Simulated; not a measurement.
# Zone-centre vibrations of CaC₂

CaC₂ (space group Immm, No. 71); a = 3.733 Å, b = 4.844 Å and c = 5.261 Å. The modes were computed with PBEsol by linear response (a plane-wave cutoff of 420 eV and 10 × 10 × 10 k-points), at the computed lattice constants. Each line is drawn with a width of 12 cm⁻¹, chosen for the plot; the lines are those of transverse modes, and the longitudinal ones of polar modes lie higher.

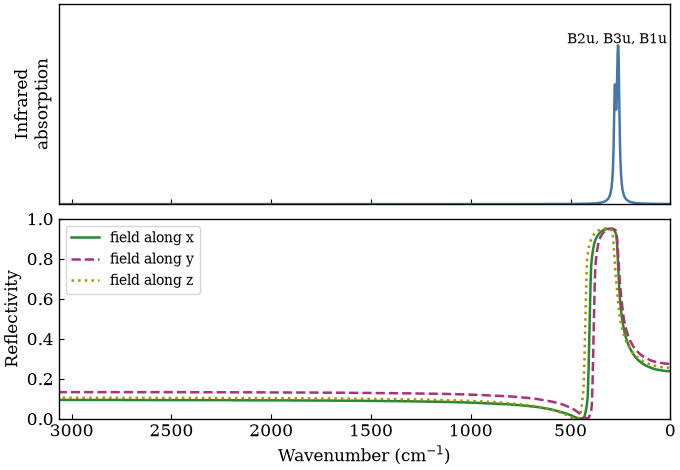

The primitive cell has three atoms, so there are 6 optical modes at the zone centre; they fall on six frequencies. In the infrared spectrum the B1u mode at 278.0 cm⁻¹ is the strongest. With the field along x more than 80 % of the light is reflected from about 265 to 395 cm⁻¹: the reststrahlen band. The reflectivity treats each mode as an oscillator whose damping is assumed to be 2 % of its frequency.

The structure is taken as given: this run doesn't tell whether it is the form that the compound takes at room conditions.

Measured cost: 3.1 min on 2 threads of Arm Neoverse V1, shared host (DFPT phonons, PBEsol, CaC2, 3 atoms, k-mesh 10×10×10, cutoff 420 eV).
